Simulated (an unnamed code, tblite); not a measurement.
**The cluster Ti₂H: a ladder of methods and basis sets**

How do method and basis change the picture of the cluster Ti₂H (doublet)?

Program: unnamed code, Gaussian basis. Level of theory: as each input shows. These are calculated values, not measurements.

Plan: GFN1-xTB, GFN2-xTB, B3LYP-D4/6-31G, CCSD(T)/def2-TZVPP, MP2/def2-TZVP, RPA/def2-TZVP, CCSD(T)/def2-TZVPD.

9 further runs of the same task are left out: 8 that didn't finish, 1 set aside as unsound or not needed. Runs told in other sessions of the task aren't counted.

### Step 1. The structure

The geometry is that of the doublet, from an earlier relaxation (B3LYP-D4/def2-TZVP). At that level it is the lowest of the isomers that a small search found.

3 atoms, charge 0, spin multiplicity 2.

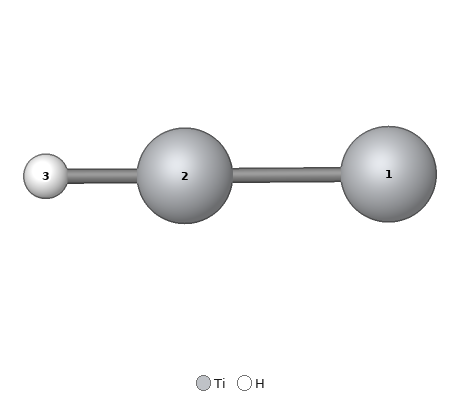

The geometry (titanium light grey, hydrogen white); atoms are numbered from 1 in the order of the file.

No spin-orbit coupling is included.

HF/6-31G was run before; its log isn't repeated, and its numbers join the tables.

### Step 2. GFN1-xTB

Tight binding, by tblite at 300 K electronic temperature and without a spin-polarisation term:

```python
tblite.interface.Calculator('GFN1-xTB', numbers, positions, charge=0, uhf=1).singlepoint()
```

Energy -84.2652 eV.

### Step 3. GFN2-xTB

Tight binding, by tblite at 300 K electronic temperature and without a spin-polarisation term:

```python
tblite.interface.Calculator('GFN2-xTB', numbers, positions, charge=0, uhf=1).singlepoint()
```

Energy -92.8445 eV.

### Step 4. B3LYP-D4/6-31G

Input file in.yaml:

```yaml
crystal:
  periodic: [false, false, false]
  atoms:
    - {symbol: Ti, position_ang: [0.862005, 0.241153, -2.217012]}
    - {symbol: Ti, position_ang: [-0.103891, -0.030831, 0.261866]}
    - {symbol: H, position_ang: [-0.758114, -0.210322, 1.955146]}
basis:
  gaussian: {orbitals: 6-31G}
magnetization: {spin_polarized: true, initial_magnetization: 1}
hamiltonian: {xc: {name: B3LYP}, dispersion: d4}
output: {orbitals: {seedname: orbitals}}
```

Launch:

```
$ dft run in.yaml --threads 4 --pin off --events-out ev --progress --plain --max-ram 3916MiB
```

Log (excerpt; [...] marks lines left out):

```text
Functional definition: B3LYP
  name "B3LYP"
  cite "Stephens, Devlin, Chabalowski & Frisch, J. Phys. Chem. 98, 11623 (1994) doi:10.1021/j100096a001"
  cite "Becke, Phys. Rev. A 38, 3098 (1988) doi:10.1103/PhysRevA.38.3098"
  cite "Lee, Yang & Parr, Phys. Rev. B 37, 785 (1988) doi:10.1103/PhysRevB.37.785"
  cite "Vosko, Wilk & Nusair, Can. J. Phys. 58, 1200 (1980) doi:10.1139/p80-159"
[...]
842 factors; integrals over basis functions are off by at most 2.3e-4 eV
[...]
mean field -46237.60002048 eV, -1699.2004597816 hartree, gradient 3.5e-6 eV, S^2 2.675062; 16 other end points of the search recorded, 0 dependent functions left out
reference -46237.60022135 eV, -1699.2004671635 hartree; 23, 22 occupied and 37, 38 virtual orbitals, 842 factors
Total energy: -46237.68490910 eV, -1699.2035793808 hartree
```

Run time: 1.7 min. Hardware: 4 threads of Arm Neoverse V2, shared host.

HOMO -3.75 eV, LUMO -2.12 eV (over both spins); ⟨S²⟩ 2.675 (pure: 0.75); the next solution that the search met lies 0.026 eV higher. Doubts: spin contamination.

### Step 5. CCSD(T)/def2-TZVPP

Edit in.yaml of step 4 so:

```diff
@@ -7,5 +7,6 @@
 basis:
-  gaussian: {orbitals: 6-31G}
+  gaussian: {orbitals: def2-TZVPP}
 magnetization: {spin_polarized: true, initial_magnetization: 1}
-hamiltonian: {xc: {name: B3LYP}, dispersion: d4}
+correlation: {method: ccsd_t}
+scf: {omitted_lower_state_checks: [starts, cluster_reference]}
 output: {orbitals: {seedname: orbitals}}
```

Same command.

Log (excerpt; [...] marks lines left out):

```text
Functional definition: HF
  name "HF"
  cite "Fock, Z. Phys. 61, 126 (1930) doi:10.1007/BF01340294"
  parent pbe
[...]
950 factors; integrals over basis functions are off by at most 7.3e-4 eV
[...]
mean field -46186.09130011 eV, -1697.3075492219 hartree, gradient 6.7e-8 eV, S^2 3.296659; 0 other end points of the search recorded, 0 dependent functions left out
10 core orbitals not correlated: weight in the atoms' cores, before any rotation towards them, 1.000 or more for the frozen orbitals, at most 0.000 for the correlated occupied ones
reference -46186.09130011 eV, -1697.3075492219 hartree; 13, 12 occupied and 119, 120 virtual orbitals, 950 factors
second order -16.49037821 eV of doubles, -0.00000000 eV of singles
cycle   1  -17.51252171 eV  change    -1.0e0 eV  update   1.5e-1
[...]
cycle  29  -18.63848667 eV  change    1.7e-6 eV  update   2.6e-5
perturbative correction -0.87981217 eV, -0.0323325008 hartree
WARN: the results are in doubt because among natural orbitals the method converges to other amplitudes
Total energy: -46205.60959895 eV, -1698.0248334743 hartree
In doubt: among natural orbitals the method converges to other amplitudes
Checks for a lower state left out: starts, cluster_reference
```

Run time: 35 s. Hardware: 4 threads of Arm Neoverse V2, shared host; peak memory 1.4 GiB.

Hartree-Fock HOMO -6.18 eV, LUMO 0.60 eV (over both spins); ⟨S²⟩ 3.297 (pure: 0.75); T1 0.068. Doubts: state flagged by the program, large T1 diagnostic, spin contamination.

### Step 6. MP2/def2-TZVP

Edit in.yaml of step 5 so:

```diff
@@ -7,6 +7,6 @@
 basis:
-  gaussian: {orbitals: def2-TZVPP}
+  gaussian: {orbitals: def2-TZVP}
 magnetization: {spin_polarized: true, initial_magnetization: 1}
-correlation: {method: ccsd_t}
-scf: {omitted_lower_state_checks: [starts, cluster_reference]}
+correlation: {method: mp2}
+scf: {omitted_lower_state_checks: [starts]}
 output: {orbitals: {seedname: orbitals}}
```

Launched as before.

Log (excerpt; [...] marks lines left out):

```text
Functional definition: HF
  name "HF"
  cite "Fock, Z. Phys. 61, 126 (1930) doi:10.1007/BF01340294"
  parent pbe
[...]
854 factors; integrals over basis functions are off by at most 9.3e-4 eV
[...]
mean field -46185.73524596 eV, -1697.2944644733 hartree, gradient 8.1e-8 eV, S^2 3.297466; 0 other end points of the search recorded, 0 dependent functions left out
10 core orbitals not correlated: weight in the atoms' cores, before any rotation towards them, 1.000 or more for the frozen orbitals, at most 0.000 for the correlated occupied ones
reference -46185.73524596 eV, -1697.2944644733 hartree; 13, 12 occupied and 73, 74 virtual orbitals, 854 factors
second order -13.90029430 eV of doubles, -0.00000000 eV of singles
Total energy: -46199.63554026 eV, -1697.8052908668 hartree
Checks for a lower state left out: starts
```

Run time: 7 s. Hardware: 4 threads of Arm Neoverse V2, shared host.

Hartree-Fock HOMO -6.09 eV, LUMO 0.77 eV (over both spins); ⟨S²⟩ 3.297 (pure: 0.75). Doubts: spin contamination.

### Step 7. RPA/def2-TZVP

Edit in.yaml of step 6 so:

```diff
@@ -9,4 +9,4 @@
 magnetization: {spin_polarized: true, initial_magnetization: 1}
-correlation: {method: mp2}
+hamiltonian: {xc: pbe}
+correlation: {method: rpa}
 scf: {omitted_lower_state_checks: [starts]}
-output: {orbitals: {seedname: orbitals}}
```

The command is unchanged.

Log (excerpt; [...] marks lines left out):

```text
Functional definition: PBE
  name "PBE"
  cite "Perdew, Burke & Ernzerhof, Phys. Rev. Lett. 77, 3865 (1996) doi:10.1103/PhysRevLett.77.3865"
  parent pbe
[...]
854 factors; integrals over basis functions are off by at most 9.3e-4 eV
[...]
mean field -46228.71367377 eV, -1698.8738925634 hartree, gradient 1.2e-11 eV, S^2 2.812147; 0 other end points of the search recorded, 0 dependent functions left out
10 core orbitals not correlated: weight in the atoms' cores, before any rotation towards them, 1.000 or more for the frozen orbitals, at most 0.000 for the correlated occupied ones
reference -46182.67472150 eV, -1697.1819922737 hartree; 13, 12 occupied and 73, 74 virtual orbitals, 854 factors
Total energy: -46210.36259124 eV, -1698.1995027195 hartree
Checks for a lower state left out: starts
```

Run time: 1.8 min. Hardware: 4 threads of Arm Neoverse V2, shared host.

From the report: ⟨S²⟩ 2.812 (pure: 0.75). Doubts: spin contamination.

### Step 8. CCSD(T)/def2-TZVPD

Input file in.yaml:

```yaml
crystal:
  periodic: [false, false, false]
  atoms:
    - {symbol: Ti, position_ang: [0.862005, 0.241153, -2.217012]}
    - {symbol: Ti, position_ang: [-0.103891, -0.030831, 0.261866]}
    - {symbol: H, position_ang: [-0.758114, -0.210322, 1.955146]}
basis:
  gaussian: {orbitals: def2-TZVPD}
magnetization: {spin_polarized: true, initial_magnetization: 1}
correlation: {method: ccsd_t}
scf: {omitted_lower_state_checks: [starts, cluster_reference]}
output: {orbitals: {seedname: orbitals}}
```

Same command.

Log (excerpt; [...] marks lines left out):

```text
Functional definition: HF
  name "HF"
  cite "Fock, Z. Phys. 61, 126 (1930) doi:10.1007/BF01340294"
  parent pbe
[...]
932 factors; integrals over basis functions are off by at most 8.9e-4 eV
[...]
mean field -46185.88126562 eV, -1697.2998305970 hartree, gradient 1.4e-9 eV, S^2 3.278775; 0 other end points of the search recorded, 0 dependent functions left out
10 core orbitals not correlated: weight in the atoms' cores, before any rotation towards them, 1.000 or more for the frozen orbitals, at most 0.000 for the correlated occupied ones
reference -46185.88126562 eV, -1697.2998305970 hartree; 13, 12 occupied and 82, 83 virtual orbitals, 932 factors
second order -13.87851808 eV of doubles, -0.00000000 eV of singles
cycle   1  -14.82531642 eV  change   -9.5e-1 eV  update   1.4e-1
[...]
cycle  29  -15.91540074 eV  change   -7.6e-6 eV  update   3.0e-5
perturbative correction -0.74477172 eV, -0.0273698559 hartree
WARN: the results are in doubt because among natural orbitals the method converges to other amplitudes
Total energy: -46202.54143808 eV, -1697.9120806422 hartree
In doubt: among natural orbitals the method converges to other amplitudes
Checks for a lower state left out: starts, cluster_reference
```

Wall time 16 s (4 threads of Arm Neoverse V2, shared host); peak memory 0.67 GiB.

From the report: Hartree-Fock HOMO -6.09 eV, LUMO 0.21 eV (over both spins); ⟨S²⟩ 3.279 (pure: 0.75); T1 0.067. Doubts: state flagged by the program, large T1 diagnostic, spin contamination.

### Step 9. Levels side by side

```
         level  functions  HOMO (eV)  LUMO (eV)  gap (eV)   ⟨S²⟩     time
      HF/6-31G         60      -5.12      -0.02      5.11  3.044     45 s
B3LYP-D4/6-31G         60      -3.75      -2.12      1.63  2.675  1.7 min
```

Energy pieces by basis (eV):

```
     basis           HF  MP2 correlation  CCSD correlation      (T)              total
def2-TZVPP  -46186.0913         -16.4904          -18.6385  -0.8798        -46205.6096
 def2-TZVP  -46185.7352         -13.9003                             -46199.6355 (MP2)
def2-TZVPD  -46185.8813         -13.8785          -15.9154  -0.7448        -46202.5414
```

The correlation energy is far from converged in these sets, so it jumps between bases; where outer-core shells are correlated, the sets cover them unevenly.

### Step 10. Binding energy

Free atoms were run apart at each level; binding is atoms less cluster, divided by the number of atoms, without zero-point or spin-orbit terms.

```
              level  binding an atom (eV)
          HF/6-31G†                 0.223
      HF/def2-TZVP†                 0.049
     HF/def2-TZVPD†                 0.098
     HF/def2-TZVPP†                 0.121
    B3LYP-D4/6-31G†                 0.965
     MP2/def2-TZVP†                 0.311
    MP2/def2-TZVPD†                 0.338
   CCSD/def2-TZVPD†                 0.530
   CCSD/def2-TZVPP†                 0.618
CCSD(T)/def2-TZVPD†                 0.639
CCSD(T)/def2-TZVPP†                 0.732
```

† marks a level with a doubtful state (flagged, unstable or spin-contaminated).

### Step 11. What came out

| quantity | value |
| --- | --- |
| correlation energy, CCSD(T)/def2-TZVPP | -19.52 eV |
| correlation energy, MP2/def2-TZVP | -13.90 eV |
| correlation energy, CCSD(T)/def2-TZVPD | -16.66 eV |
| binding an atom, B3LYP-D4/6-31G | 0.96 eV |

**Reading.** Notes on CCSD(T)/def2-TZVPP: large T1 diagnostic, spin contamination, state flagged by the program.
